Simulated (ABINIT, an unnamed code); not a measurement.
## Ag (Silver): vibrational entropy S against temperature, fitted and tested on a withheld row

System: Ag (Silver), 1 Ag in the cell, space group Fm-3m. Cell as run: a = 2.934, b = 2.934, c = 2.934 Å, angles 60.0, 60.0, 60.0°, 1 atoms.

Method: DFT PBE, scalar-relativistic, plane waves, PseudoDojo norm-conserving pseudopotentials (ABINIT 10.8.3). Settings shared by all rows: cutoff 37 Ha, 12×12×12 k-mesh, nonlocal form Legendre, Gaussian occupations, smearing width 0.01 Ha, 4×4×4 q-mesh, DOS mesh 19×19×19. These meshes don't fix the electron-phonon coupling of Ag (Silver): λ on the q mesh runs from 0.10 to 0.13 with the way of summing, weak coupling throughout. The base run prints -1.8 GPa, mostly the error of a finite basis; the relaxation, with a smoothed and higher cutoff, had brought the cell to rest. An error of this size shows a cutoff that is short for these files. λ is 0.13 by tetrahedra on the dense mesh and 0.14 by the unnamed code's sums without a broadening; neither is converged in the meshes. These are harmonic frequencies at zero temperature: anharmonic shifts and linewidths and thermal expansion are left out. The cutoff lies under the value recommended for these files.

Harmonic thermodynamic functions per atom, summed over the density of states scaled to three modes an atom; melting is ignored.

Results; the value marked ? is withheld:

```
temperature (K)  vibrational entropy S (J/mol-atom/K)
              0                                  0.00
             50                                  7.14
            100                                 19.18
            200                                 34.82
            300                                 44.60
            400                                 51.66
            500                                 57.18
            600                                 61.69
            700                                     ?
            800                                 68.84
            900                                 71.77
           1000                                 74.39
```

Q: Fit the rows given and predict the vibrational entropy S at temperature = 700 K.

**Law.** At high temperature the harmonic entropy is S = 3R [ln(T/θ₀) + 1] + b/T², with kθ₀ the geometric mean of ħω, so S − 3R ln T is a straight line in 1/T² (3R = 24.943 J/(mol K), T in K). Only rows from 300 K up are used. In symbols, S − 3R ln T = c0 + c1 (10⁴/T²), with vibrational entropy S in J/mol-atom/K.

**Fit.** Least squares on 7 rows: the means are 0.0399084 for 10⁴/T² and -97.8398 for S − 3R ln T; the sums about the means are Sxx = 0.00797109 and Sxy = 0.0188992. So c1 = Sxy/Sxx = 2.371 and c0 = -97.8398 − c1 × 0.0399084 = -97.9344.

```
temperature (K)    10⁴/T²  S − 3R ln T  computed     fit  computed − fit
            300   0.11111     -97.6717     44.60  44.601          -0.001
            400    0.0625     -97.7875     51.66  51.661          -0.001
            500      0.04     -97.8335     57.18  57.174           0.006
            600  0.027778     -97.8712     61.69  61.693          -0.003
            800  0.015625     -97.8969     68.84  68.840           0.000
            900  0.012346     -97.9049     71.77  71.770           0.000
           1000      0.01     -97.9129     74.39  74.392          -0.002
```

The intercept is 3R (1 − ln θ₀), so θ₀ = exp(1 − c0/3R) = 138 K, or 95.8 cm⁻¹.

**Prediction.** At temperature = 700 K, 10⁴/T² = 0.020408, the fit gives S − 3R ln T = -97.8860, so the law predicts 65.520 J/mol-atom/K. The computed value is 65.52 J/mol-atom/K, within one unit of its last digit of the prediction. The row lies between fitted rows, so this is an interpolation.

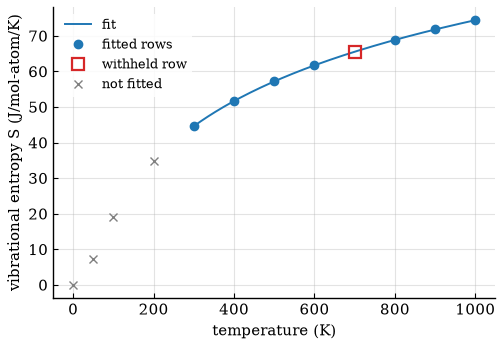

The rows, the fitted law and the withheld row.

Wall times in the study that this comes from, which may hold more runs than are used here (ABINIT, PBE, Ag, 1 atom, k-mesh 12×12×12, cutoff 37 Ha), on shared hosts:

| run | q-mesh | hardware | wall time |
| --- | --- | --- | --- |
| single point | – | 8 MPI ranks of Intel Xeon Platinum 8581C at 2.10GHz (Emerald Rapids) | 6.8 s |
| phonons by linear response | 4×4×4 | 8 MPI ranks of Intel Xeon Platinum 8581C at 2.10GHz (Emerald Rapids) | 19 min |
| phonon density of states | 4×4×4 | 1 thread of Intel Xeon Platinum 8581C at 2.10GHz (Emerald Rapids) | 0.75 s |

Each time is that of one step. Some steps read the files of earlier runs, which need not all be listed here.

[Host names and launcher messages were left out of these logs when they were recorded.]

[Logs are printed without paths, hosts, clocks, repeated set-up lines and the standing remarks that a program may print on its own settings, such as how far it seeks lower states.]

[Hosts, paths, dates, database ids (printed as entryN), source tags and the programs' standing remarks are cut or masked in the printed files.]
